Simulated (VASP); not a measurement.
## Which native defect does TiSi2 form most easily?

Wanted: a map of the native defects of TiSi2, all in one supercell and at one level. The start is a computed cell from the Materials Project.

Program: VASP 6.6.1. Level of theory: LDA; plane waves and PAW (Ti, Si), in the first sound run; inputs show where later runs differ. Results are calculated unless marked as measured.

### 1. The host crystal

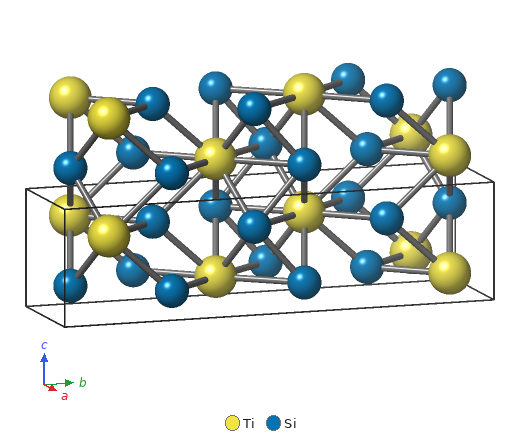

The starting structure, seen slightly off an axis (titanium yellow, silicon blue). 1×1×2 cells are drawn. This picture shows the conventional cell, with its axes. Some periodic images of atoms are drawn too.

Structure file:

```xyz
6
Lattice="1.7651 -6.7593 0.0000 1.7651 6.7593 0.0000 0.0000 0.0000 3.5652" Properties=species:S:1:pos:R:3 pbc="T T T"
Ti    1.7651    5.3653    0.8913
Ti    1.7651   -5.3653    2.6739
Si    1.7651   -3.3839    0.8913
Si    1.7651    3.3839    2.6739
Si    1.7651    0.7875    0.8913
Si    1.7651   -0.7875    2.6739
```

### 2. The host at zero pressure

The later steps need the crystal at this functional's own lattice; a raised cutoff keeps the stress reliable while the cell changes.

INCAR reads:

```
SYSTEM = TiSi2
PREC = Accurate
ENCUT = 350
EDIFF = 1E-06
NELM = 120
ISMEAR = 0
SIGMA = 0.05
LREAL = .FALSE.
ALGO = Normal
GGA = CA
NBANDS = 18
LASPH = .TRUE.
LORBIT = 11
LWAVE = .FALSE.
LCHARG = .FALSE.
KPAR = 8
IBRION = 2
NSW = 40
ISIF = 3
EDIFFG = -0.02
POTIM = 0.4
```

POSCAR reads:

```
TiSi2
1.0
    1.7651050250     -6.7592815350      0.0000000000
    1.7651050250      6.7592815350      0.0000000000
    0.0000000000      0.0000000000      3.5651739700
Ti Si
2 4
Direct
    0.1031180800      0.8968819200      0.2500000000
    0.8968819200      0.1031180800      0.7500000000
    0.7503148200      0.2496851800      0.2500000000
    0.2496851800      0.7503148200      0.7500000000
    0.4417485500      0.5582514500      0.2500000000
    0.5582514500      0.4417485500      0.7500000000
```

KPOINTS reads:

```
Automatic mesh
0
Gamma
6 6 5
0 0 0
```

Potentials, in the order of the species: Ti and Si (LDA family, release 64).

On the command line:

```console
$ mpirun -np 8 vasp_std
```

Log:

```text
[banner, memory and clock lines left out]
running    8 mpi-ranks, on    1 nodes
 distrk:  each k-point on    1 cores,    8 groups
 distr:  one band on    1 cores,    1 groups

 POSCAR found type information on POSCAR TiSi
 POSCAR found :  2 types and       6 ions
|                                                                             |
|           W    W    AA    RRRRR   N    N  II  N    N   GGGG   !!!           |
|           W    W   A  A   R    R  NN   N  II  NN   N  G    G  !!!           |
|           W    W  A    A  R    R  N N  N  II  N N  N  G       !!!           |
|           W WW W  AAAAAA  RRRRR   N  N N  II  N  N N  G  GGG   !            |
|           WW  WW  A    A  R   R   N   NN  II  N   NN  G    G                |
|           W    W  A    A  R    R  N    N  II  N    N   GGGG   !!!           |
|                                                                             |
|     For optimal performance we recommend to set                             |
|       NCORE = 2 up to number-of-cores-per-socket                            |
|     NCORE specifies how many cores store one orbital (NPAR=cpu/NCORE).      |
|     This setting can greatly improve the performance of VASP for DFT.       |
|     The default, NCORE=1 might be grossly inefficient on modern             |
|     multi-core architectures or massively parallel machines. Do your        |
|     Unfortunately you need to use the default for GW and RPA                |
|     calculations (for HF NCORE is supported but not extensively tested      |
|     yet).                                                                   |
|                                                                             |

 LDA part: xc-table for (Slater(with rela. corr.)+CA(PZ))
 , standard interpolation
 POSCAR, INCAR and KPOINTS ok, starting setup
 FFT: planning ... GRIDC
 FFT: planning ... GRID_SOFT
 FFT: planning ... GRID
 WAVECAR not read
 entering main loop
       N       E                     dE             d eps       ncg     rms          rms(c)
DAV:   1     0.877384294846E+02    0.87738E+02   -0.69196E+03  1404   0.857E+02
DAV:   2    -0.349555863077E+02   -0.12269E+03   -0.11919E+03  1420   0.209E+02
DAV:   3    -0.482721287433E+02   -0.13317E+02   -0.12942E+02  2048   0.642E+01
DAV:   4    -0.485814046399E+02   -0.30928E+00   -0.30605E+00  1932   0.105E+01
DAV:   5    -0.485860821440E+02   -0.46775E-02   -0.46738E-02  2000   0.138E+00    0.249E+01
DAV:   6    -0.457238762698E+02    0.28622E+01   -0.39134E+01  2126   0.392E+01    0.713E+00
DAV:   7    -0.451290343857E+02    0.59484E+00   -0.12033E+01  2134   0.261E+01    0.849E+00
DAV:   8    -0.448664140606E+02    0.26262E+00   -0.17105E+00  2038   0.988E+00    0.633E-01
DAV:   9    -0.448664104655E+02    0.35951E-05   -0.42589E-02  2038   0.146E+00    0.484E-01
DAV:  10    -0.448661716285E+02    0.23884E-03   -0.10689E-03  1894   0.214E-01    0.185E-01
DAV:  11    -0.448661749497E+02   -0.33212E-05   -0.32228E-04  1940   0.151E-01    0.509E-02
DAV:  12    -0.448661656999E+02    0.92498E-05   -0.11388E-04  2158   0.799E-02    0.159E-02
DAV:  13    -0.448661641144E+02    0.15855E-05   -0.61140E-06  1838   0.170E-02    0.684E-03
DAV:  14    -0.448661639585E+02    0.15590E-06   -0.50198E-07   906   0.529E-03
   1 F= -.44866164E+02 E0= -.44865472E+02  d E =-.448662E+02
 curvature:   0.00 expect dE= 0.000E+00 dE for cont linesearch  0.000E+00
 trial: gam= 0.00000 g(F)=  0.970E-03 g(S)=  0.157E+00 ort = 0.000E+00 (trialstep = 0.100E+01)
 search vector abs. value=  0.158E+00
 bond charge predicted
       N       E                     dE             d eps       ncg     rms          rms(c)
DAV:   1    -0.449490748122E+02   -0.82911E-01   -0.24268E+00  1432   0.125E+01    0.306E+00
DAV:   2    -0.449211563205E+02    0.27918E-01   -0.61067E-02  1882   0.147E+00    0.196E+00
DAV:   3    -0.449102237096E+02    0.10933E-01   -0.63130E-02  1860   0.207E+00    0.467E-01
DAV:   4    -0.449067030441E+02    0.35207E-02   -0.22166E-02  1994   0.113E+00    0.135E-01
DAV:   5    -0.449067207284E+02   -0.17684E-04   -0.44512E-04  1684   0.139E-01    0.140E-01
DAV:   6    -0.449067156377E+02    0.50907E-05   -0.10840E-05  1914   0.225E-02    0.123E-01
DAV:   7    -0.449066762461E+02    0.39392E-04   -0.69934E-05  1646   0.424E-02    0.546E-02
DAV:   8    -0.449066725305E+02    0.37156E-05   -0.88782E-06  1724   0.256E-02    0.433E-02
DAV:   9    -0.449066734095E+02   -0.87896E-06   -0.43504E-07   790   0.489E-03
   2 F= -.44906673E+02 E0= -.44906318E+02  d E =-.405095E-01
[...]
3 F= -.44920235E+02 E0= -.44919705E+02  d E =-.540715E-01
[...]
4 F= -.44925913E+02 E0= -.44925695E+02  d E =-.567734E-02
[...]
5 F= -.44927815E+02 E0= -.44927729E+02  d E =-.757940E-02
 curvature:  -1.00 expect dE=-0.997E-03 dE for cont linesearch -0.248E-05
 trial: gam= 0.09548 g(F)=  0.277E-03 g(S)=  0.716E-03 ort = 0.143E-03 (trialstep = 0.111E+01)
 search vector abs. value=  0.110E-02
 bond charge predicted
       N       E                     dE             d eps       ncg     rms          rms(c)
DAV:   1    -0.449285860771E+02   -0.77090E-03   -0.18577E-02  1420   0.744E-01    0.557E-02
DAV:   2    -0.449285530681E+02    0.33009E-04   -0.62009E-04  2050   0.182E-01    0.444E-02
DAV:   3    -0.449285361644E+02    0.16904E-04   -0.71764E-05  1888   0.565E-02    0.177E-02
DAV:   4    -0.449285311145E+02    0.50499E-05   -0.24726E-05  1984   0.326E-02    0.113E-02
DAV:   5    -0.449285301097E+02    0.10049E-05   -0.47003E-06  1718   0.171E-02    0.274E-03
DAV:   6    -0.449285300435E+02    0.66204E-07   -0.23515E-07   806   0.360E-03
   6 F= -.44928530E+02 E0= -.44928449E+02  d E =-.715191E-03
 trial-energy change:   -0.000715  1 .order   -0.000719   -0.001119   -0.000320
 step:   1.5559(harm=  1.5559)  dis= 0.00350  next Energy=   -44.928598 (dE=-0.783E-03)
 reached required accuracy - stopping structural energy minimisation
```

It took 34 s on 8 MPI ranks of AMD EPYC 7R43, shared host; peak memory 1.6 GiB; 4.3 min of CPU time.

The logs omit lines about the potential files and the build; timing stands in the text.

From OUTCAR (step 2):

```text
ion  position               nearest neighbor table
   1  0.103  0.897  0.250-   6 2.58   6 2.58   6 2.58   6 2.58   3 2.66   3 2.66   4 2.67   4 2.67
                             5 2.81   5 2.81
   2  0.897  0.103  0.750-   5 2.58   5 2.58   5 2.58   5 2.58   4 2.66   4 2.66   3 2.67   3 2.67
                             6 2.81   6 2.81
   3  0.750  0.250  0.250-   4 2.51   4 2.51   4 2.51   4 2.51   1 2.66   1 2.66   2 2.67   2 2.67
                             5 3.13   5 3.13
   4  0.250  0.750  0.750-   3 2.51   3 2.51   3 2.51   3 2.51   2 2.66   2 2.66   1 2.67   1 2.67
                             6 3.13   6 3.13
   5  0.442  0.558  0.250-   6 2.38   6 2.38   2 2.58   2 2.58   2 2.58   2 2.58   1 2.81   1 2.81
                             3 3.13   3 3.13
   6  0.558  0.442  0.750-   5 2.38   5 2.38   1 2.58   1 2.58   1 2.58   1 2.58   2 2.81   2 2.81
                             4 3.13   4 3.13

  LATTYP: Found a base centered orthorhombic cell.
 ALAT       =     3.5302100500
 B/A-ratio  =     3.8293934011
 C/A-ratio  =     1.0099042039

 Subroutine GETGRP returns: Found  8 space group operations
 (whereof  4 operations were pure point group operations)

The static configuration has the point symmetry C_2h.
 The point group associated with its full space group is D_2h.

 Found     39 irreducible k-points:

   k-points           NKPTS =     39   k-points in BZ     NKDIM =     39   number of bands    NBANDS=     18

   dimension x,y,z NGX =    48 NGY =   48 NGZ =   24
   dimension x,y,z NGXF=    96 NGYF=   96 NGZF=   48

   ENCUT  =  350.0 eV  25.72 Ry    5.07 a.u.  10.66 10.66  5.44*2*pi/ulx,y,z

   NELECT =      24.0000    total number of electrons

 k-points in reciprocal lattice and weights: Automatic mesh
   0.00000000  0.00000000  0.00000000       0.006
   0.16666667  0.00000000  0.00000000       0.022
   0.33333333 -0.00000000  0.00000000       0.022
   0.50000000 -0.00000000  0.00000000       0.011
   0.16666667  0.16666667  0.00000000       0.011
   0.33333333  0.16666667  0.00000000       0.022
   0.50000000  0.16666667  0.00000000       0.022
  -0.33333333  0.16666667  0.00000000       0.022
  -0.16666667  0.16666667  0.00000000       0.011
[...]
-0.33333333  0.33333333  0.40000000       0.022
   0.50000000  0.50000000  0.40000000       0.011

 average (electrostatic) potential at core
       1 -21.2440       2 -21.2440       3 -82.4929       4 -82.4929       5 -82.4115
       6 -82.4115

 E-fermi :   8.7642

 k-point     1 :       0.0000    0.0000    0.0000
  band No.  band energies     occupation
    ...
      7       6.1492      2.00000
      8       6.2012      2.00000
      9       6.5504      2.00000
     10       6.7337      2.00000
     11       6.7716      2.00000
     12       9.1856      0.00000
     13       9.5729      0.00000
     14       9.6294      0.00000
     15       9.6402      0.00000
     16      10.1457      0.00000
    ...

 k-point     2 :       0.1667    0.0000    0.0000
  band No.  band energies     occupation
    ...
      8       6.0414      2.00000
      9       6.2623      2.00000
     10       7.1939      2.00000
     11       7.4420      2.00000
     12       8.6625      1.99600
     13       9.3604      0.00000
     14       9.6817      0.00000
     15       9.7818      0.00000
     16       9.8964      0.00000
     17      10.4983      0.00000
    ...

 k-point     3 :       0.3333   -0.0000    0.0000
  band No.  band energies     occupation
    ...
      8       6.2455      2.00000
      9       6.5549      2.00000
     10       7.4480      2.00000
     11       7.7708      2.00000
     12       7.8296      2.00000
     13       9.0325      0.00000
     14       9.4488      0.00000
     15       9.8748      0.00000
     16      10.3748      0.00000
     17      10.6386      0.00000
    ...

  Total        0.0450362     -0.0501128     -0.0998906      0.0000000      0.0000000      0.0000000
  in kB        0.8827230     -0.9822259     -1.9578850      0.0000000      0.0000000      0.0000000
  external PRESSURE =      -0.6857960 kB  Pullay stress =       0.0000000 kB

  energy-cutoff  :      350.00
  volume of cell :       81.74
      direct lattice vectors                 reciprocal lattice vectors
     1.743341396 -6.622368044 -0.000000000     0.286805557 -0.075501693  0.000000000
     1.743341396  6.622368044  0.000000000     0.286805557  0.075501693 -0.000000000
     0.000000000  0.000000000  3.540153501     0.000000000 -0.000000000  0.282473627

 POSITION                                       TOTAL-FORCE (eV/Angst)
 -----------------------------------------------------------------------------------
      1.74334      5.26717      0.88504         0.000000      0.006912      0.000000
      1.74334     -5.26717      2.65512         0.000000     -0.006912     -0.000000
      1.74334     -3.31780      0.88504         0.000000     -0.001320     -0.000000
      1.74334      3.31780      2.65512         0.000000      0.001320      0.000000
      1.74334      0.79111      0.88504         0.000000      0.016818      0.000000
      1.74334     -0.79111      2.65512         0.000000     -0.016818     -0.000000
 -----------------------------------------------------------------------------------
    total drift:                               -0.000000      0.000000     -0.000000

  FREE ENERGIE OF THE ION-ELECTRON SYSTEM (eV)
  ---------------------------------------------------
  free  energy   TOTEN  =       -44.9285300435 eV

  energy  without entropy=      -44.9283675726  energy(sigma->0) =      -44.92844881

 reached required accuracy - stopping structural energy minimisation

 total charge
# of ion       s       p       d       tot
------------------------------------------
    1        0.426   0.661   2.916   4.003
    2        0.426   0.661   2.916   4.003
    3        0.755   0.916   0.000   1.671
    4        0.755   0.916   0.000   1.671
    5        0.778   0.939   0.000   1.717
    6        0.778   0.939   0.000   1.717
--------------------------------------------------
tot          3.918   5.032   5.831  14.782

[... 3 further parts left out ...]
```

The k-mesh is coarse for a metal. The data set Ti keeps the semicore shell frozen, which is cheaper and a little less accurate. The run keeps the 8 symmetry operations of its start, so it cannot find a distortion of lower symmetry.

The steps of the relaxation:

```tsv
step	energy less that of the first step (eV)	largest force (eV/Å)	pressure (GPa)	volume (Å³)
1	0.0000	0.1102	-5.36	85.07
2	-0.0405	0.2523	3.12	80.49
3	-0.0541	0.2019	0.10	81.97
4	-0.0597	0.1164	0.07	81.83
5	-0.0617	0.0469	0.06	81.70
6	-0.0624	0.0168	-0.07	81.74
```

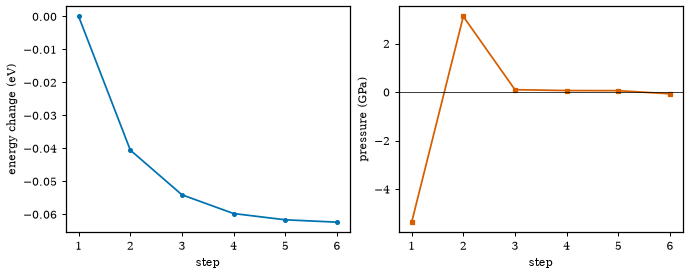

Energy and pressure along the relaxation.

```tsv
conventional cell, symmetrised	before	after	change
a (Å)	3.530	3.487	-1.2 %
b (Å)	13.519	13.245	-2.0 %
c (Å)	3.565	3.540	-0.7 %
volume (Å³/atom)	14.18	13.62	-3.9 %
```

The atoms that moved most (Å, as changes of fractional coordinates times the final cell):

```tsv
atom	dx	dy	dz	length
Si6	0.000	-0.020	0.000	0.020
Si5	0.000	0.020	0.000	0.020
Ti1	0.000	0.011	0.000	0.011
Ti2	0.000	-0.011	0.000	0.011
```

The relaxed structure:

```cif
data_structure
_symmetry_space_group_name_H-M 'P 1'
_symmetry_Int_Tables_number 1
_cell_length_a 6.8480
_cell_length_b 6.8480
_cell_length_c 3.5402
_cell_angle_alpha 90.000
_cell_angle_beta 90.000
_cell_angle_gamma 150.503
_cell_volume 81.74
loop_
_atom_site_label
_atom_site_type_symbol
_atom_site_fract_x
_atom_site_fract_y
_atom_site_fract_z
_atom_site_occupancy
Ti1 Ti 0.10232 0.89768 0.25000 1
Ti2 Ti 0.89768 0.10232 0.75000 1
Si3 Si 0.75050 0.24950 0.25000 1
Si4 Si 0.24950 0.75050 0.75000 1
Si5 Si 0.44027 0.55973 0.25000 1
Si6 Si 0.55973 0.44027 0.75000 1
```

This step gave:

```yaml
electronic_cycles: 49
electrons: 24
free_energy_toten: -44.93 eV
energy_at_zero_smearing: -44.93 eV
fermi_energy: 8.764 eV
metallic: yes
```

The run ended after 6 ionic steps, 0.062 eV below its first step, once forces and stress met EDIFFG = -0.02.

(Continued in part 2 of 6.)

[Lines on the potential files, build, host, timing and source positions are cut from VASP's logs without a mark.]

[Logs are printed without paths, hosts, clocks, repeated set-up lines and the standing remarks that a program may print on its own settings, such as how far it seeks lower states.]

[Hosts, paths, dates, database ids (printed as entryN), source tags and the programs' standing remarks are cut or masked in the printed files.]

[Runs that stopped without an error message from VASP are left out.]

[In band tables of VASP the shares of atoms and orbitals are scaled to a sum of 1 inside the atoms' spheres.]
